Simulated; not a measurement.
# Run report: Ge₄Si, single-point calculation

- system: Ge₄Si (slab, 5 atoms in the cell)
- method: DFT, PBE, plane waves, PAW, PAW set soft_1, no spin polarisation

The structure derives from an entry of the Crystallography Open Database. Figures and captions count atoms from 1; the log counts them from 0 in places.

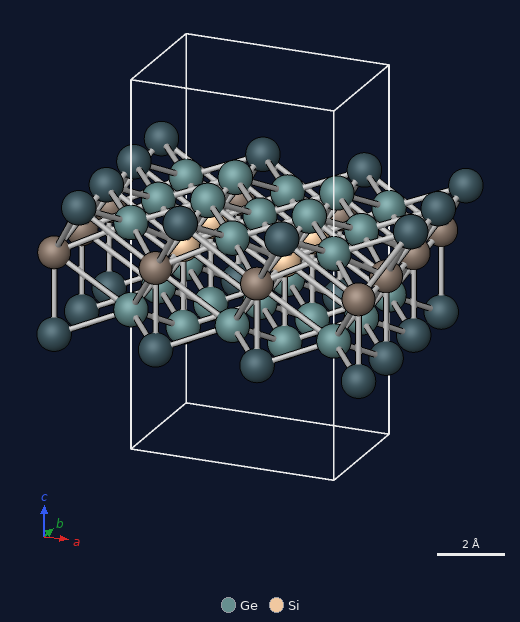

The input geometry (ball-and-stick view of the 2 × 2 repeat of the cell, with the vacuum cut short, seen slightly off an axis; neighbours outside the cell are drawn fainter). An atom can appear more than once, as a periodic image.

### Summary

| quantity | value |
| --- | --- |
| outcome | converged |
| electrons treated | 60 |
| free energy | −17812.8697 eV |
| Fermi energy | 0.914 eV |
| gap on the k-point mesh | none (metallic) |
| largest force (length of the vector) | 0.718 eV/Å |
| hardware | 2 threads of Arm Neoverse N1, 98 GiB of memory available, shared host |
| wall time | 20 s (CPU time 40 s) |
| peak memory | 0.53 GiB |

### Remarks

Settings noted for this run: kpoints.mp_grid.grid set to [14, 14, 1] (from [9, 9, 1]); basis.ecutwfc removed.

### Input
```yaml
crystal:
  lattice:
    - [4.0740542171, 0.0, 0.0]
    - [-2.0370271085, 3.5282344484, 0.0]
    - [0.0, 0.0, 19.7403205846]
  atoms:
    - { symbol: Ge, position: [0.3333333333, 0.6666666667, 0.2026309544] }
    - { symbol: Ge, position: [0.0, 0.0, 0.24475858] }
    - { symbol: Ge, position: [0.0, 0.0, 0.3792011874] }
    - { symbol: Ge, position: [0.6666666667, 0.3333333333, 0.4174360061] }
    - { symbol: Si, position: [1.3333333333, 0.6666666667, 0.3288185166] }
kpoints:
  mp_grid: { grid: [14, 14, 1] }
hamiltonian:
  xc: pbe
  pseudopotentials: { kind: paw, paw: { folder: soft_1 } }
scf:
  occupations: { method: gaussian, width: 0.1 }
output:
  forces: true
  eigenvalues: true
efield:
  axis: 3
  dipole_correction: true
  ramp_width: 0.04
```

Command:
```bash
dft run input.yaml --threads 2 --pin off --max-ram 6144MiB --backend cpu --events-out ev --progress --plain --runs-dir out
```

### Log
```
Engine: dft, aarch64-unknown-linux-gnu
Pseudopotentials: kind: paw
Pseudopotential: Ge, paw, valence charge 14, recommended cutoff 420 eV (normal), [file]
Pseudopotential: Si, paw, valence charge 4, recommended cutoff 420 eV (normal), [file]
Functional definition: PBE
  parameter kappa = 0.804
  parameter beta = 0.06672455060314922
  exchange = pbe_x(kappa = kappa, mu = beta*pi^2/3)
  correlation = pbe_c(beta = beta)
Crystal: 5 atoms, lattice volume = 283.752 Å³
Basis set: ecut = 420 eV, 5537 PW (Γ), exchange–correlation on 60×60×270 points (8 copies of the dense FFT grid, shifted against one another)
Bands: 36, of which v1, the nominal top of the filled ones, is band 30 counted from 1 (29 counted from 0)
Symmetry: 6 space group operations
Space group: P3m1 (ITA 156), of the structure as read, at distance tolerance 6.6e-5 Å
k-points: 24 of 196 (time reversal used)
Non-local potential: Ge, projectors of the file, l = 0: 2, l = 1: 2, l = 2: 3, l = 3: 1
Non-local potential: Si, projectors of the file, l = 0: 2, l = 1: 2, l = 2: 1
PAW form: soft (Blöchl's): semilocal exchange-correlation on the pseudo side does not see the compensation charge
PAW one-centre angular grid: Ge, 590 points (default); XC on 64 Gauss nodes
PAW one-centre angular grid: Si, 110 points (default); XC on 64 Gauss nodes
Initial density: superposition of atomic densities (neutral atoms: chi_scale 0, normalization atom)
Initial wavefunctions: pseudopotential atomic-orbital guess
Functional: x = pbe(κ = 0.804, μ = 0.2195149727645171), c = pbe(β = 0.06672455060314922)
SCF iter   1: F=—  HF=-17813.235439 eV  |F-HF|=—  |Δ(HF+E_count)|=         —  Δρ=1.64e-2  dr2=2.02e0  ethr=3.10e-3  p=0.000 e·Å  D=1.84e-6 V/Å  ΔV_dip=-0.00 eV  dr2_dipole=3.69e-3  V_vac-E_F(+/−)=5.71/5.71 eV  ⟨swp⟩=8.0  Hψ=3868  notcnv=0
efield: sawtooth ramp at fractional position 0.7900 (placed from the atoms, in the widest stretch of the axis that holds none; the zero of the levels goes with the place), width 0.0400; the density the first Hamiltonian is built on has a dipole p = 0.000 e·Å; the dipole correction subtracts the counter field D = 1.84e-6 V/Å, which shifts the + side's vacuum level by -0.00 eV against the − side's; the planar-averaged density in the ramp window peaks in size at 1.3e-6 e/Å³
preconditioner: auto → LDOS  [insulator: Δε(μ)=0.227 eV  Ē_g=20.763 eV  σ=0.100 eV  W_gap=0.85  n_scr=54 (ndim 8)  ℏωp=17.1 eV  f_vac=0.601  D(μ)=0.58/eV (n_scr^D=2)  ε∞_Penn≈1.7  β→1.0]
SCF iter   2: F=—  HF=-17813.904819 eV  |F-HF|=—  |Δ(HF+E_count)|=   6.69e-1  Δρ=1.67e-2  dr2=6.88e0  ethr=3.10e-3  p=0.041 e·Å  D=2.58e-2 V/Å  ΔV_dip=-0.51 eV  dr2_dipole=8.89e-2  V_vac-E_F(+/−)=2.15/2.66 eV  ⟨swp⟩=5.1  Hψ=2224  notcnv=0  defer=32  recentre
SCF iter   3: F=—  HF=-17812.957424 eV  |F-HF|=—  |Δ(HF+E_count)|=   9.47e-1  Δρ=7.14e-3  dr2=5.56e-1  ethr=3.10e-3  p=0.004 e·Å  D=2.47e-3 V/Å  ΔV_dip=-0.05 eV  dr2_dipole=2.45e-3  V_vac-E_F(+/−)=4.76/4.81 eV  ⟨swp⟩=5.2  Hψ=2572  notcnv=0  defer=29
SCF iter   4: F=—  HF=-17812.871821 eV  |F-HF|=—  |Δ(HF+E_count)|=   8.56e-2  Δρ=1.03e-3  dr2=2.17e-2  ethr=9.27e-4  p=0.008 e·Å  D=5.37e-3 V/Å  ΔV_dip=-0.11 eV  dr2_dipole=6.42e-3  V_vac-E_F(+/−)=3.92/4.02 eV  ⟨swp⟩=3.0  Hψ=1200  notcnv=0  defer=29
SCF iter   5: F=—  HF=-17812.869920 eV  |F-HF|=—  |Δ(HF+E_count)|=   1.90e-3  Δρ=4.22e-4  dr2=3.93e-3  ethr=3.62e-5  p=-0.000 e·Å  D=-2.45e-4 V/Å  ΔV_dip=0.00 eV  dr2_dipole=1.35e-3  V_vac-E_F(+/−)=3.89/3.88 eV  ⟨swp⟩=2.2  Hψ=1086  notcnv=0  defer=29
SCF iter   6: F=—  HF=-17812.869706 eV  |F-HF|=—  |Δ(HF+E_count)|=   2.14e-4  Δρ=1.64e-4  dr2=1.31e-4  ethr=6.55e-6  p=0.004 e·Å  D=2.64e-3 V/Å  ΔV_dip=-0.05 eV  dr2_dipole=2.24e-5  V_vac-E_F(+/−)=3.84/3.89 eV  ⟨swp⟩=2.0  Hψ=954  notcnv=0  defer=29
SCF iter   7: F=—  HF=-17812.869688 eV  |F-HF|=—  |Δ(HF+E_count)|=   1.80e-5  Δρ=5.54e-5  dr2=9.42e-6  ethr=2.19e-7  p=0.003 e·Å  D=1.67e-3 V/Å  ΔV_dip=-0.03 eV  dr2_dipole=3.57e-7  V_vac-E_F(+/−)=3.85/3.88 eV  ⟨swp⟩=3.0  Hψ=1684  notcnv=0  defer=29
SCF iter   8: F=—  HF=-17812.869743 eV  |F-HF|=—  |Δ(HF+E_count)|=   5.54e-5  Δρ=1.48e-5  dr2=6.61e-7  ethr=1.57e-8  p=0.003 e·Å  D=1.64e-3 V/Å  ΔV_dip=-0.03 eV  dr2_dipole=2.51e-8  V_vac-E_F(+/−)=3.85/3.88 eV  ⟨swp⟩=2.7  Hψ=1497  notcnv=0  defer=29
SCF iter   9: F=-17812.869744 eV  HF=-17812.869744 eV  |F-HF|=6.16e-8  |Δ(HF+E_count)|=   7.68e-7  Δρ=3.16e-6  dr2=2.96e-8  ethr=1.67e-10  p=0.003 e·Å  D=1.60e-3 V/Å  ΔV_dip=-0.03 eV  dr2_dipole=1.20e-10  V_vac-E_F(+/−)=3.85/3.88 eV  ⟨swp⟩=15.6  Hψ=4499  notcnv=0
SCF 1 converged in 9 iterations: F = -17812.869744 eV  dr2 = 2.96e-8
  greatest PAW one-centre occupation: 0.998 electrons in one spin orbital (limit 2), on the Ge atom at site 3 (counted from 0), in its partial waves of l = 2
SCF converged after 9 iterations
Free energy (F): -17812.869744 eV
Harris-Foulkes:  -17812.869744 eV  (|F-HF|=6.16e-8)
Internal energy: -17812.866728 eV  (E = F + TS)
E sigma→0 (E₀):  -17812.868236 eV
Entropy (-TS):   -0.003016 eV (-0.603 meV/atom)
Fermi energy:    0.914185 eV
Dipole field:    D = 0.001589 V/Å  (p = 0.002492 e·Å, saw-weighted, corrected)
Work function:   Φ+ = 3.8492 eV   Φ− = 3.8805 eV
Levels:          The Fermi level and band energies are counted from a zero that moves with the ramp; work functions are not
--- Per-component energies (eV) ---
  E_band       = -1057.453665
  E_kinetic    = 414.855385
  E_local      = -44402.821369  (includes V_loc(G=0)·N_el)
  E_nonlocal   = 886.269956
  E_hartree    = 21752.024923
  E_xc         = -346.521246
  E_vxc        = -311.991672  (∫ρ·V_xc dr)
  E_paw        = -8553.634109  (= ΣΔE_a)
  E_vpaw       = -1147.820918  (= ΣTr[D̂ρ^β])
  E_aug_tail   = 0.000111  (compensation charges beyond the density's cutoff)
  E_efield     = 0.000002  (sawtooth field / dipole correction)
  E_vefield    = -0.004062  (∫n·V_field dr)
  E_ewald      = 12436.959621
  E_smearing   = -0.003016  (= −TS)
  E_closure    = -0.000000  (closes the sum)
  Σ components = -17812.869744   (vs F -17812.869744, Δ=0.00e0)
--- Forces (eV/Å), atoms counted from 1 ---
  atom   1  Ge    -0.00000000     0.00000000    -0.71751733
  atom   2  Ge    -0.00000000    -0.00000000     0.12451513
  atom   3  Ge     0.00000000     0.00000000    -0.19372188
  atom   4  Ge     0.00000000     0.00000000     0.62690182
  atom   5  Si     0.00000000     0.00000000     0.15977118
  max |Σ_I F_I| component: 5.11e-5 eV/Å
--- Band table (eV; the first three rows and the last of 24) ---
  k-point 0: bands = ["-24.1903", "-24.1903", "-24.1509", "-24.1459", "-24.1459", "-24.1206", "-24.1206", "-24.0978", "-24.0978", "-24.0355", "-23.9984", "-23.9473", "-23.9473", "-23.9351", "-23.9351", "-23.8166", "-23.7701", "-23.7701", "-23.7616", "-23.7616", "-12.9394", "-11.0058", "-6.5262", "-2.7253", "-2.2175", "-1.8240", "-1.8240", "-0.5592", "-0.5592", "0.2645", "0.6445", "0.6445", "1.4610", "1.6828", "3.4862", "3.4862"]
  k-point 1: bands = ["-24.1923", "-24.1919", "-24.1520", "-24.1460", "-24.1449", "-24.1186", "-24.1185", "-24.0965", "-24.0958", "-24.0376", "-23.9981", "-23.9531", "-23.9522", "-23.9300", "-23.9300", "-23.8161", "-23.7726", "-23.7726", "-23.7598", "-23.7590", "-12.8815", "-10.9513", "-6.4886", "-3.2571", "-2.7347", "-2.0616", "-1.5173", "-0.6954", "-0.5430", "0.0582", "0.8102", "1.1427", "1.4784", "2.3205", "3.3843", "3.6784"]
  k-point 2: bands = ["-24.1971", "-24.1953", "-24.1543", "-24.1468", "-24.1431", "-24.1138", "-24.1137", "-24.0928", "-24.0903", "-24.0438", "-23.9974", "-23.9624", "-23.9577", "-23.9231", "-23.9223", "-23.8148", "-23.7769", "-23.7768", "-23.7576", "-23.7546", "-12.7081", "-10.7888", "-6.3919", "-4.4383", "-3.1825", "-2.5201", "-1.9876", "-0.8534", "-0.7103", "0.3203", "1.3302", "1.4411", "2.1276", "3.0361", "3.4118", "4.1188"]
  k-point 23: bands = ["-24.2370", "-24.1803", "-24.1638", "-24.1531", "-24.1282", "-24.0968", "-24.0917", "-24.0890", "-24.0594", "-24.0552", "-24.0146", "-24.0017", "-23.9428", "-23.9366", "-23.8810", "-23.7943", "-23.7924", "-23.7877", "-23.7793", "-23.7289", "-9.9624", "-9.3201", "-8.5677", "-7.6780", "-6.8566", "-4.0347", "-2.7863", "-2.3967", "-1.2898", "1.2060", "2.2592", "2.7468", "3.2604", "4.4085", "4.6542", "4.9354"]
```

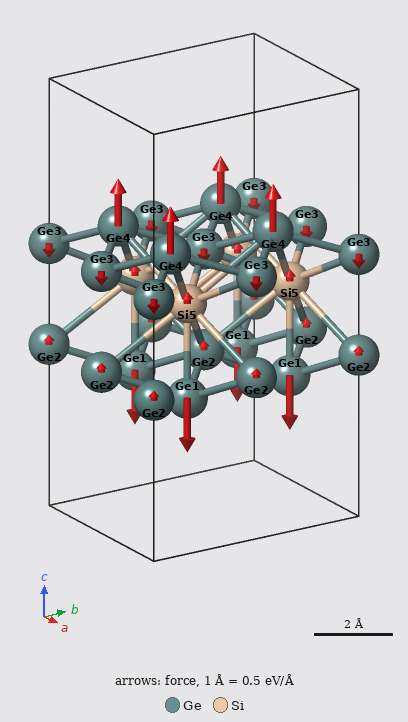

Forces on the atoms as red arrows (ball-and-stick view of the 2 × 2 repeat of the cell, with the vacuum cut short, seen slightly off an axis; atoms are numbered from 1 in the order of the input). The largest act on Ge1 (0.72 eV/Å); Ge4 (0.63 eV/Å). The geometry is not a stationary point of this energy.

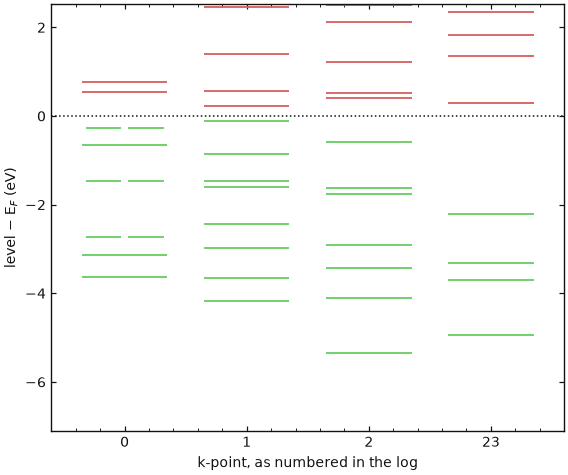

Kohn–Sham levels near the Fermi level (dotted) at the few k-points that the log prints; levels within 0.02 eV of each other stand side by side. The system is metallic on the full mesh.
